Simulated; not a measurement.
# Angle-resolved view of bilayer T-NiO2, part 2 of 4

Wanted: the bands by layer, the work function or ionisation potential, and valence spectra of bilayer T-NiO2.

DFT, LDA+U, plane-wave PAW, default files, scalar-relativistic.

So far, gap on the k-mesh (eV): step 2 (the crystal that the slab is cut from) 1.35.

### 3. Relaxation

System of this step: NiO2. The cell holds 6 atoms: 4 O and 2 Ni. Its edges and angles: a = 2.799 Å, b = 2.799 Å, c = 21.521 Å, α = 90.0°, β = 90.0°, γ = 120.0°. It derives from NiO2. How the cell was made: sheets cut from a layered crystal; 2 sheets. Regions: L1, 1 atom (1 O); L2, 1 atom (1 Ni); L3, 1 atom (1 O); mid, 1 atom (1 O); rest, 2 atoms (1 Ni and 1 O). Vacuum lies along c.

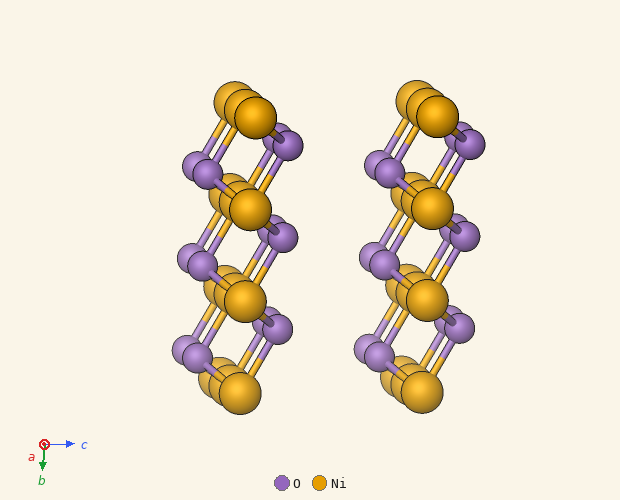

The cell of this step (oxygen purple, nickel orange). 2×3×1 cells are drawn. Some periodic images of atoms are drawn too.

Levels and vacuum steps follow bond lengths, so the atoms are relaxed first. A dispersion term is on, which sets the spacing of the sheets. Its parameters are those fitted for PBE, a rough choice beside LDA, which binds strongly by itself.

input.yaml reads:

```yaml
crystal:
  lattice:
    - [2.798781865, 0.0, 0.0]
    - [-1.399390933, 2.423816195, 0.0]
    - [0.0, 0.0, 21.5213617013]
  atoms:
    - { symbol: O, position: [0.666666667, 0.333333333, 0.65150904] }
    - { symbol: Ni, position: [0.0, 0.0, 0.607295093], spin: 1.0 }
    - { symbol: O, position: [0.333333333, 0.666666667, 0.563081146] }
    - { symbol: O, position: [0.666666667, 0.333333333, 0.436918854] }
    - { symbol: Ni, position: [0.0, 0.0, 0.392704907], spin: 1.0 }
    - { symbol: O, position: [0.333333333, 0.666666667, 0.34849096] }
magnetization:
  spin_polarized: true
kpoints:
  mp_grid: { grid: [12, 12, 1] }
scf:
  occupations: { method: fermi_dirac, width: 0.02 }
  n_extra_bands: 8
hamiltonian:
  xc: lda
  pseudopotentials: { kind: paw }
  dispersion: d3bj
  hubbard: [{ species: Ni, l: d, u_eff: 6.2 }]
output:
  forces: true
  write_potential: true
  volumetric_format: []
relax:
  f_tol: 0.03
  max_steps: 45
```

Command:

```sh
$ dft run input.yaml --threads 4 --pin off --max-ram 12288MiB --backend cpu --events-out ev --progress --plain --runs-dir out
```

Numbers of over 12 decimals in the logs are rounded to 6 here.

What it wrote:

```text
Warning: the engine holds no damping parameters fitted to this dispersion correction and functional, so the run takes those fitted to pbe (hamiltonian.dispersion, under Limitations)
[...]
Crystal: 6 atoms, lattice volume = 145.995 Å³
Basis set: ecut = 420 eV, 2891 PW (Γ)
Bands: 38, of which v1, the nominal top of the filled ones, is band 30 counted from 1 (29 counted from 0)
Symmetry: 12 space group operations
[...]
k-points: 19 of 144
[...]
Starting moments: Σ|m| = 2 μB on 2 of 6 sites
[...]
SCF iter   1: F=—  HF=-13754.109890 eV  |F-HF|=—  |Δ(HF+E_count)|=         —  Δρ=5.82e-2 (↑5.82e-2 ↓4.84e-2)  dr2=4.70e0  dr2_m=1.67e0  M=0.013 μB ∫|m|=1.354 μB  β_m=0.30  ethr=3.10e-3  ⟨swp⟩=8.6  Hψ=6805  notcnv=0
[...]
SCF iter  22: F=-13756.146980 eV  HF=-13756.146980 eV  |F-HF|=1.41e-8  |Δ(HF+E_count)|=   7.90e-9  Δρ=1.52e-6 (↑1.43e-6 ↓1.52e-6)  dr2=1.51e-8  dr2_m=1.13e-10  M=0.000 μB ∫|m|=0.000 μB  ethr=2.40e-10  ⟨swp⟩=8.5  Hψ=9711  notcnv=0
[...]
SCF 1 converged in 22 iterations: F = -13756.146980 eV  dr2 = 1.51e-8
[...]
relax step   1: F+E_penalty+E_count = -13756.14698018 eV  Δ(F+E_penalty+E_count) = +0.000e0 eV  max|allowed force component| = 7.482e-1 eV/Å  Δτ_max = 0.0000 Å  (22 SCF iters, dr2 threshold 2.25e-5 eV, accepted)
[...]
Starting moments: Σ|m| = 2 μB on 2 of 6 sites; this step starts from the density that it was given
[...]
iter 1 solved again at ethr=1.36e-3 eV; its pass at ethr=3.10e-3 eV (dr2=8.17e-1 eV) is discarded
[...]
SCF iter  17: F=-13756.245286 eV  HF=-13756.245286 eV  |F-HF|=3.96e-8  |Δ(HF+E_count)|=   5.26e-8  Δρ=3.64e-6 (↑3.64e-6 ↓3.61e-6)  dr2=4.70e-8  dr2_m=1.29e-8  M=0.000 μB ∫|m|=0.001 μB  ethr=4.75e-11  ⟨swp⟩=7.4  Hψ=10464  notcnv=0
the starting moments were not kept: the SCF closed with an absolute magnetisation of 1.1e-3 μB, where they sum to 2 μB in size (2 sites). That is at most 0.1 of that sum. Measured as dr2_m measures the in/out step, that magnetisation stands 6.1e-7 eV from none, at or under the dr2_threshold of 3.5e-5 eV: it is no larger than a step whose dr2_m would equal this threshold.
SCF 2 converged in 17 iterations: F = -13756.245286 eV  dr2 = 4.70e-8
relax step   2: F+E_penalty+E_count = -13756.24528570 eV  Δ(F+E_penalty+E_count) = -9.831e-2 eV  max|allowed force component| = 4.225e-1 eV/Å  Δτ_max = 0.1945 Å  (17 SCF iters, dr2 threshold 3.50e-5 eV, accepted)
[...]
SCF iter  18: F=-13756.292322 eV  HF=-13756.292322 eV  |F-HF|=3.57e-9  |Δ(HF+E_count)|=   1.55e-8  Δρ=1.68e-6 (↑7.95e-7 ↓1.68e-6)  dr2=4.72e-9  dr2_m=1.07e-9  M=0.000 μB ∫|m|=0.000 μB  ethr=9.09e-12  ⟨swp⟩=7.0  Hψ=9519  notcnv=0
[...]
SCF 3 converged in 18 iterations: F = -13756.292322 eV  dr2 = 4.72e-9
relax step   3: F+E_penalty+E_count = -13756.29232169 eV  Δ(F+E_penalty+E_count) = -4.704e-2 eV  max|allowed force component| = 5.676e-2 eV/Å  Δτ_max = 0.1947 Å  (18 SCF iters, dr2 threshold 1.12e-5 eV, accepted)
SCF iter   1: F=—  HF=-13756.290820 eV  |F-HF|=—  |Δ(HF+E_count)|=         —  Δρ=2.52e-3 (↑2.52e-3 ↓2.00e-3)  dr2=2.89e-3  dr2_m=3.13e-3  M=0.000 μB ∫|m|=0.003 μB  β_m=0.30  ethr=4.52e-5  ⟨swp⟩=2.7  Hψ=3082  notcnv=0  defer=152
[...]
SCF iter  15: F=-13756.292741 eV  HF=-13756.292741 eV  |F-HF|=5.28e-11  |Δ(HF+E_count)|=  1.29e-10  Δρ=1.72e-7 (↑1.72e-7 ↓8.35e-8)  dr2=2.62e-11  dr2_m=1.67e-11  M=0.000 μB ∫|m|=0.000 μB  ethr=1.00e-12  ⟨swp⟩=5.9  Hψ=7740  notcnv=0
[...]
SCF 4 converged in 15 iterations: F = -13756.292741 eV  dr2 = 2.62e-11
relax step   4: F+E_penalty+E_count = -13756.29274102 eV  Δ(F+E_penalty+E_count) = -4.193e-4 eV  max|allowed force component| = 7.104e-3 eV/Å  Δτ_max = 0.0123 Å  (15 SCF iters, accepted)
NSCF: frozen V_eff on 19 k-points
the band table was solved once a step of the walk had ended and its energy, with any forces and stress, was formed, with the checks that follow a solve (7657 applications of the Hamiltonian). They found nothing against the state; the energy, forces and stress were not computed again (output.eigenvalues in the input reference)
WARN: The output density's exchange-correlation potential varies sharply where the density is thin. Do not read a vacuum level from v_tot or v_xc, or from such a field of the output density. On a cell that repeats whose density bears no net charge and no dipole along the vacuum's axis use v_es (v_loc + v_h of the components); under efield.dipole_correction with no amplitude use v_es + v_field, which holds any externa [...]
SCF converged after 15 iterations
Magnetization: 0.0000 μB (30.0000 up, 30.0000 down)
Absolute magnetization: 0.0000 μB (∫|ρ↑−ρ↓|, with the PAW one-centre terms)
[...]
Per-site moments (μB) at R_I (Å): [(4.287071453830933e-6, 0.765312), (-8.069800725444297e-6, 0.764514), (3.1961148074492796e-6, 0.764514), (3.196114807430425e-6, 0.764514), (-8.069800725417363e-6, 0.764514), (4.287071453834955e-6, 0.765312)]
Free energy (F): -13756.292741 eV
[...]
Internal energy: -13756.292741 eV  (E = F + TS)
E sigma→0 (E₀):  -13756.292741 eV
Fermi energy:    -1.386692 eV
[...]
--- Forces (eV/Å), atoms counted from 1 ---
  atom   1  O      0.00000000     0.00000000     0.00710435
  atom   2  Ni     0.00000000    -0.00000000    -0.00312889
  atom   3  O      0.00000000    -0.00000000    -0.00243221
  atom   4  O      0.00000000     0.00000000     0.00243221
  atom   5  Ni    -0.00000000     0.00000000     0.00312889
  atom   6  O     -0.00000000    -0.00000000    -0.00710435
  max |Σ_I F_I| component: 3.70e-17 eV/Å
--- Band table (eV; the first three rows and the last of 38) ---
  k-point 0 ↑: bands = [... 26 lower, -2.9698, -2.8707, -2.8707, -2.1883, 0.4826, 0.4826, 0.5851, 0.5851, ... 4 higher]
  k-point 1 ↑: bands = [... 26 lower, -2.9130, -2.8765, -2.8534, -2.0564, 0.2613, 0.3497, 0.4332, 0.5438, ... 4 higher]
  k-point 2 ↑: bands = [... 26 lower, -2.9568, -2.8567, -2.7734, -2.0234, -0.2290, -0.1830, 0.3342, 0.4612, ... 4 higher]
  k-point 18 ↓: bands = [... 26 lower, -3.8822, -3.8822, -3.6009, -3.6009, -0.4218, -0.4218, -0.0270, -0.0270, ... 4 higher]
Occupation matrices written to <dir>
--- The result so far, ahead of a search for a lower minimum behind the relaxation; the run's own can be another ---
--- Relaxed structure (4 steps of the walk, 4 accepted, 0 SCFs on fresh bases) ---
  F+E_penalty+E_count = -13756.29274102 eV   max|allowed force component| = 7.104e-3 eV/Å
  atoms:
    - { symbol: O, position: [0.666667, 0.333333, 0.633788] }
    - { symbol: Ni, position: [-5.213795509840803e-18, 5.21379551077226e-18, 0.591428] }
    - { symbol: O, position: [0.333333, 0.666667, 0.549252] }
    - { symbol: O, position: [0.666667, 0.333333, 0.450748] }
    - { symbol: Ni, position: [5.2137955098408016e-18, -5.21379551077226e-18, 0.408572] }
    - { symbol: O, position: [0.333333, 0.666667, 0.366212] }
--- Search for a lower minimum behind the relaxation: the rows below count on from the relaxation's ---
SCF iter   1: F=—  HF=-13754.377092 eV  |F-HF|=—  |Δ(HF+E_count)|=         —  Δρ=5.79e-2 (↑5.79e-2 ↓4.74e-2)  dr2=5.28e0  dr2_m=1.41e0  M=0.125 μB ∫|m|=1.301 μB  β_m=0.30  ethr=3.10e-3  ⟨swp⟩=9.5  Hψ=7012  notcnv=0
[...]
SCF iter  27: F=-13756.292741 eV  HF=-13756.292741 eV  |F-HF|=1.84e-10  |Δ(HF+E_count)|=  3.64e-11  Δρ=2.21e-7 (↑1.52e-7 ↓2.21e-7)  dr2=1.38e-10  dr2_m=4.70e-12  M=0.000 μB ∫|m|=0.000 μB  ethr=1.43e-12  ⟨swp⟩=1.2  Hψ=3551  notcnv=0
SCF 1 converged in 27 iterations: F = -13756.292741 eV  dr2 = 1.38e-10
SCF converged after 15 iterations
Magnetization: 0.0000 μB (30.0000 up, 30.0000 down)
Absolute magnetization: 0.0000 μB (∫|ρ↑−ρ↓|, with the PAW one-centre terms)
[...]
Per-site moments (μB) at R_I (Å): [(4.287071453830933e-6, 0.765312), (-8.069800725444297e-6, 0.764514), (3.1961148074492796e-6, 0.764514), (3.196114807430425e-6, 0.764514), (-8.069800725417363e-6, 0.764514), (4.287071453834955e-6, 0.765312)]
Free energy (F): -13756.292741 eV
[...]
Internal energy: -13756.292741 eV  (E = F + TS)
E sigma→0 (E₀):  -13756.292741 eV
Fermi energy:    -1.386692 eV
[...]
--- Forces (eV/Å), atoms counted from 1 ---
  atom   1  O      0.00000000     0.00000000     0.00710435
  atom   2  Ni     0.00000000    -0.00000000    -0.00312889
  atom   3  O      0.00000000    -0.00000000    -0.00243221
  atom   4  O      0.00000000     0.00000000     0.00243221
  atom   5  Ni    -0.00000000     0.00000000     0.00312889
  atom   6  O     -0.00000000    -0.00000000    -0.00710435
  max |Σ_I F_I| component: 3.70e-17 eV/Å
--- Band table (eV; the first three rows and the last of 38) ---
  k-point 0 ↑: bands = [... 26 lower, -2.9698, -2.8707, -2.8707, -2.1883, 0.4826, 0.4826, 0.5851, 0.5851, ... 4 higher]
  k-point 1 ↑: bands = [... 26 lower, -2.9130, -2.8765, -2.8534, -2.0564, 0.2613, 0.3497, 0.4332, 0.5438, ... 4 higher]
  k-point 2 ↑: bands = [... 26 lower, -2.9568, -2.8567, -2.7734, -2.0234, -0.2290, -0.1830, 0.3342, 0.4612, ... 4 higher]
  k-point 18 ↓: bands = [... 26 lower, -3.8822, -3.8822, -3.6009, -3.6009, -0.4218, -0.4218, -0.0270, -0.0270, ... 4 higher]
--- Relaxed structure (4 steps of the walk, 4 accepted, 0 SCFs on fresh bases) ---
  F+E_penalty+E_count = -13756.29274102 eV   max|allowed force component| = 7.104e-3 eV/Å
  atoms:
    - { symbol: O, position: [0.666667, 0.333333, 0.633788] }
    - { symbol: Ni, position: [-5.213795509840803e-18, 5.21379551077226e-18, 0.591428] }
    - { symbol: O, position: [0.333333, 0.666667, 0.549252] }
    - { symbol: O, position: [0.666667, 0.333333, 0.450748] }
    - { symbol: Ni, position: [5.2137955098408016e-18, -5.21379551077226e-18, 0.408572] }
    - { symbol: O, position: [0.333333, 0.666667, 0.366212] }
```

It took 39 s on 4 threads of Arm Neoverse V2, shared host; peak memory 0.6 GiB.

The steps of the relaxation:

```csv
step,energy less that of the first step (eV),largest force component (eV/Å)
1,0.0000,0.7482
2,-0.0983,0.4225
3,-0.1453,0.0568
4,-0.1458,0.0071
4,-0.1458,0.0071
```

The run keeps the 12 symmetry operations that it works with, so distortions that break them were not tested.

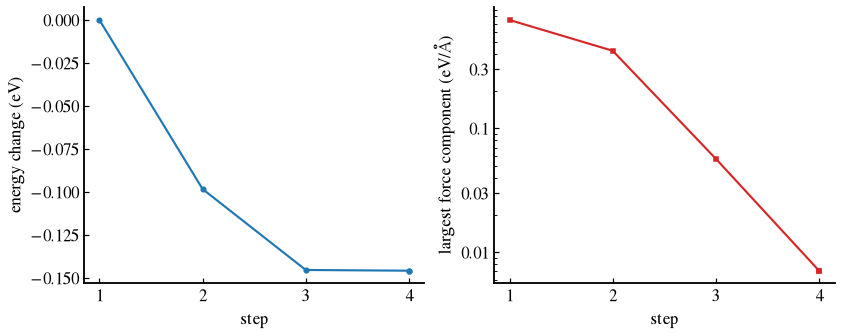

Energy and largest force along the relaxation.

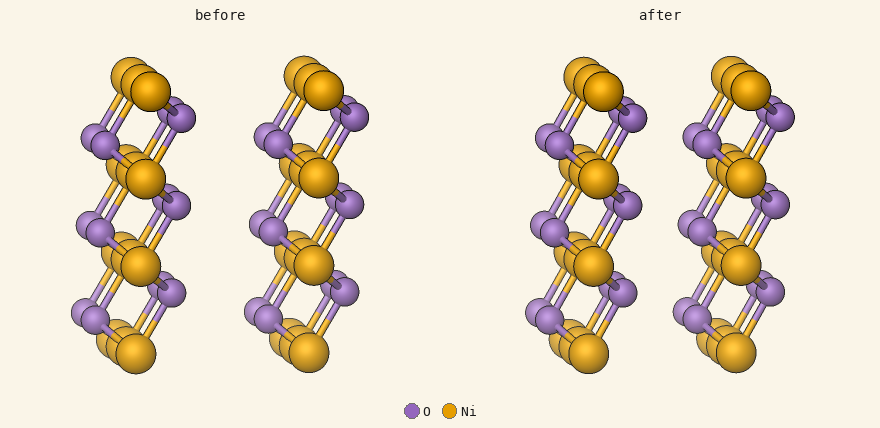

Before and after, at one scale.

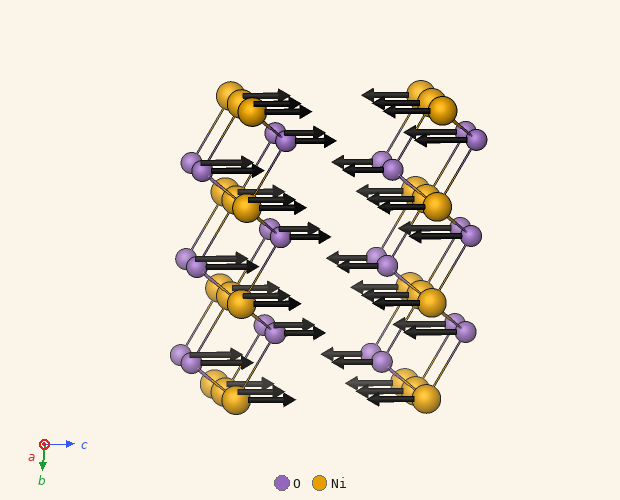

Displacements in the relaxation, exaggerated; the longest in the cell stands for 0.38 Å. 2×3×1 cells are drawn. Some periodic images of atoms are drawn too.

The atoms that moved most (Å):

```csv
atom,dx,dy,dz,length
O1,0.000,0.000,-0.381,0.381
O6,0.000,0.000,0.381,0.381
Ni5,0.000,0.000,0.341,0.341
Ni2,0.000,0.000,-0.341,0.341
O4,0.000,0.000,0.298,0.298
O3,0.000,0.000,-0.298,0.298
```

Final coordinates:

```xyz
6
Lattice="2.7988 0.0000 0.0000 -1.3994 2.4238 0.0000 0.0000 0.0000 21.5214" Properties=species:S:1:pos:R:3
O     1.3994    0.8079   13.6400
Ni    0.0000    0.0000   12.7283
O     0.0000    1.6159   11.8206
O     1.3994    0.8079    9.7007
Ni    0.0000    0.0000    8.7930
O     0.0000    1.6159    7.8814
```

Numbers from this step:

```yaml
free_energy: -13756.2927 eV
fermi_energy: -1.387 eV
gap_on_the_k_mesh: 1.224 eV
ionisation_potential_upper_face: 8.482 eV
upper_vacuum_level_less_the_lowest_empty_level_kohn_sham_affinity: 7.258 eV
ionisation_potential_lower_face: 8.482 eV
```

The relaxation ends 24 meV an atom lower, with a largest force component of 0.0071 eV/Å. The starting moments have collapsed: the run ends non-magnetic.

### 4. Bands by layer

The main run: bands along the zone's path, each state's share in the top and middle regions, the DOS and the planar potential.

input.yaml reads:

```yaml
crystal:
  lattice:
    - [2.7987818651, 3.0e-10, 0.0]
    - [-1.3993909328, 2.4238161947, 0.0]
    - [0.0, 0.0, 21.5213617013]
  atoms:
    - { symbol: O, position: [0.6666666667, 0.3333333333, 0.6337876934] }
    - { symbol: Ni, position: [0.0, 0.0, 0.5914280881], spin: 1.0 }
    - { symbol: O, position: [0.3333333333, 0.6666666667, 0.5492516498] }
    - { symbol: O, position: [0.6666666667, 0.3333333333, 0.4507483502] }
    - { symbol: Ni, position: [0.0, 0.0, 0.4085719119], spin: 1.0 }
    - { symbol: O, position: [0.3333333333, 0.6666666667, 0.3662123066] }
magnetization:
  spin_polarized: true
kpoints:
  mp_grid: { grid: [12, 12, 1] }
scf:
  occupations: { method: fermi_dirac, width: 0.02 }
  n_extra_bands: 8
hamiltonian:
  xc: lda
  pseudopotentials: { kind: paw }
  hubbard: [{ species: Ni, l: d, u_eff: 6.2 }]
output:
  forces: true
  write_potential: true
  volumetric_format: []
  efg: { contact_densities: true }
  dos:
    projected: true
    de: 0.05
    e_range: [-30, 12]
    method: { smearing: { sigma: 0.12, scheme: gaussian } }
  eigenstates:
    kpoints:
      - [0.33333333, 0.33333333, 0.0]
      - [0.31666667, 0.31666667, 0.0]
      - [0.3, 0.3, 0.0]
      - [0.28333333, 0.28333333, 0.0]
      - [0.26666667, 0.26666667, 0.0]
      - [0.25, 0.25, 0.0]
      # [... 40 more points ...]
      - [0.36666667, 0.26666667, 0.0]
      - [0.35, 0.3, 0.0]
    e_range: [-8.0, 6.0]
    unfold:
      supercell_matrix: [[1, 0, 0], [0, 1, 0], [0, 0, 1]]
      layers: { axis: 3, edges: [0.18035, 0.427996, 0.561684, 0.561784, 0.819649] }
```

What it wrote:

```text
[...]
Crystal: 6 atoms, lattice volume = 145.995 Å³
Basis set: ecut = 420 eV, 2891 PW (Γ)
Bands: 38, of which v1, the nominal top of the filled ones, is band 30 counted from 1 (29 counted from 0)
Symmetry: 12 space group operations
[...]
k-points: 19 of 144
[...]
Starting moments: Σ|m| = 2 μB on 2 of 6 sites
[...]
SCF iter   1: F=—  HF=-13753.523844 eV  |F-HF|=—  |Δ(HF+E_count)|=         —  Δρ=5.79e-2 (↑5.79e-2 ↓4.74e-2)  dr2=5.28e0  dr2_m=1.41e0  M=0.125 μB ∫|m|=1.301 μB  β_m=0.30  ethr=3.10e-3  ⟨swp⟩=9.5  Hψ=7012  notcnv=0
[...]
SCF iter  27: F=-13755.439495 eV  HF=-13755.439495 eV  |F-HF|=5.09e-11  |Δ(HF+E_count)|=  1.27e-10  Δρ=2.33e-7 (↑1.52e-7 ↓2.33e-7)  dr2=1.50e-10  dr2_m=5.89e-12  M=0.000 μB ∫|m|=0.000 μB  ethr=1.41e-12  ⟨swp⟩=6.1  Hψ=8150  notcnv=0
SCF 1 converged in 27 iterations: F = -13755.439495 eV  dr2 = 1.50e-10
[...]
SCF converged after 27 iterations
an eigenvalue changed by more than its tolerance at an iteration that met the thresholds in force, so the SCF went on 1 time: the last check found none over its tolerance
Magnetization: 0.0000 μB (30.0000 up, 30.0000 down)
Absolute magnetization: 0.0000 μB (∫|ρ↑−ρ↓|, with the PAW one-centre terms)
[...]
Per-site moments (μB) at R_I (Å): [(-3.3443085864283326e-6, 0.765312), (7.840614289702863e-6, 0.764514), (-3.774223696422246e-6, 0.764514), (-3.774223696413524e-6, 0.764514), (7.840614289705779e-6, 0.764514), (-3.344308586439831e-6, 0.765312)]
Free energy (F): -13755.439495 eV
[...]
Internal energy: -13755.439495 eV  (E = F + TS)
E sigma→0 (E₀):  -13755.439495 eV
Fermi energy:    -1.386695 eV
[...]
--- Forces (eV/Å), atoms counted from 1 ---
  atom   1  O     -0.00000000     0.00000000     0.03633722
  atom   2  Ni    -0.00000000    -0.00000000     0.08064222
  atom   3  O      0.00000000    -0.00000000     0.02405952
  atom   4  O      0.00000000     0.00000000    -0.02405952
  atom   5  Ni     0.00000000     0.00000000    -0.08064222
  atom   6  O      0.00000000    -0.00000000    -0.03633722
  max |Σ_I F_I| component: 8.96e-18 eV/Å
[...]
atom   1  O  V_zz =    -4.596127   η = 0.0000   by run symmetry: allowed
[...]
atom   2  Ni V_zz =    -3.756277   η = 0.0000   by run symmetry: allowed
[...]
atom   3  O  V_zz =    -4.192138   η = 0.0000   by run symmetry: allowed
[...]
atom   4  O  V_zz =    -4.192138   η = 0.0000   by run symmetry: allowed
[...]
atom   5  Ni V_zz =    -3.756277   η = 0.0000   by run symmetry: allowed
[...]
atom   6  O  V_zz =    -4.596127   η = 0.0000   by run symmetry: allowed
[...]
--- Band table (eV; the first three rows and the last of 38) ---
  k-point 0 ↑: bands = [... 26 lower, -2.9698, -2.8707, -2.8707, -2.1883, 0.4825, 0.4825, 0.5851, 0.5851, ... 4 higher]
  k-point 1 ↑: bands = [... 26 lower, -2.9130, -2.8765, -2.8534, -2.0564, 0.2613, 0.3497, 0.4331, 0.5437, ... 4 higher]
  k-point 2 ↑: bands = [... 26 lower, -2.9568, -2.8567, -2.7734, -2.0234, -0.2290, -0.1831, 0.3342, 0.4612, ... 4 higher]
  k-point 18 ↓: bands = [... 26 lower, -3.8822, -3.8822, -3.6009, -3.6009, -0.4218, -0.4218, -0.0270, -0.0270, ... 4 higher]
Occupation matrices written to <dir>
```

Wall time 14 s (4 threads); peak memory 0.68 GiB; 52 s of CPU time.

This step gave:

```yaml
free_energy: -13755.4395 eV
share_of_occupied_states_in_no_projected_shell: 0.0049 of the occupied states in the window
upper_vacuum_level_less_the_lowest_empty_level_kohn_sham_affinity: 7.327 eV
gap_on_the_path: 1.155 eV
```

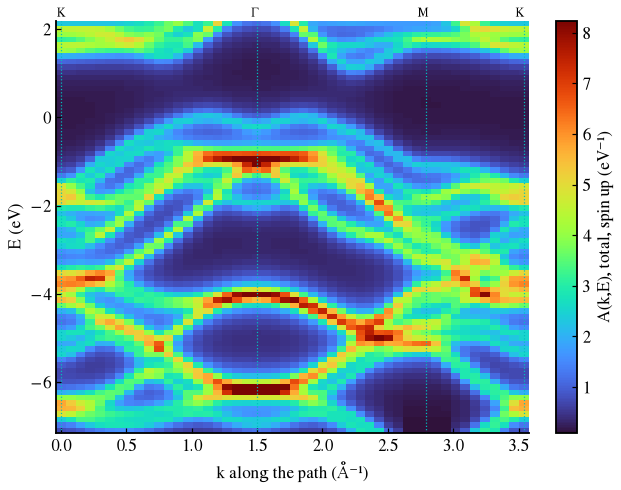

A(k,E), total, spin up over k along the path and E. Zero: valence-band maximum.

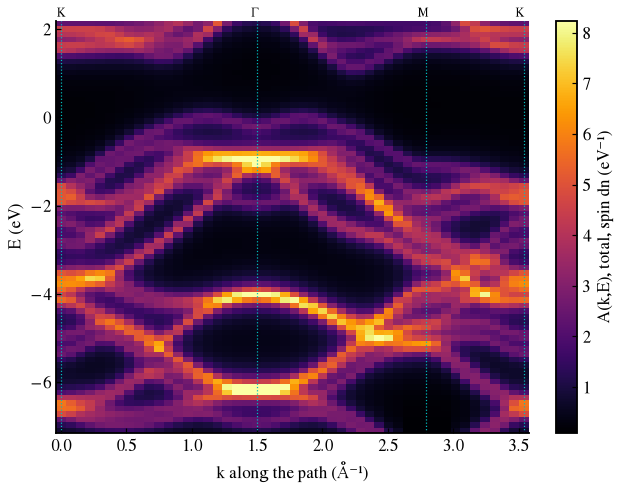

A(k,E), total, spin dn over k along the path and E. Zero: valence-band maximum.

[end of part 2 of 4]

[Logs are printed without paths, hosts, clocks, repeated set-up lines and the standing remarks that a program may print on its own settings, such as how far it seeks lower states.]

[Hosts, paths, dates, database ids (printed as entryN), source tags and the programs' standing remarks are cut or masked in the printed files.]

[Maps of the electrostatic potential energy from the program leave out the sawtooth potential of an applied field or a dipole correction, so their vacuum need not be flat; work functions include it.]
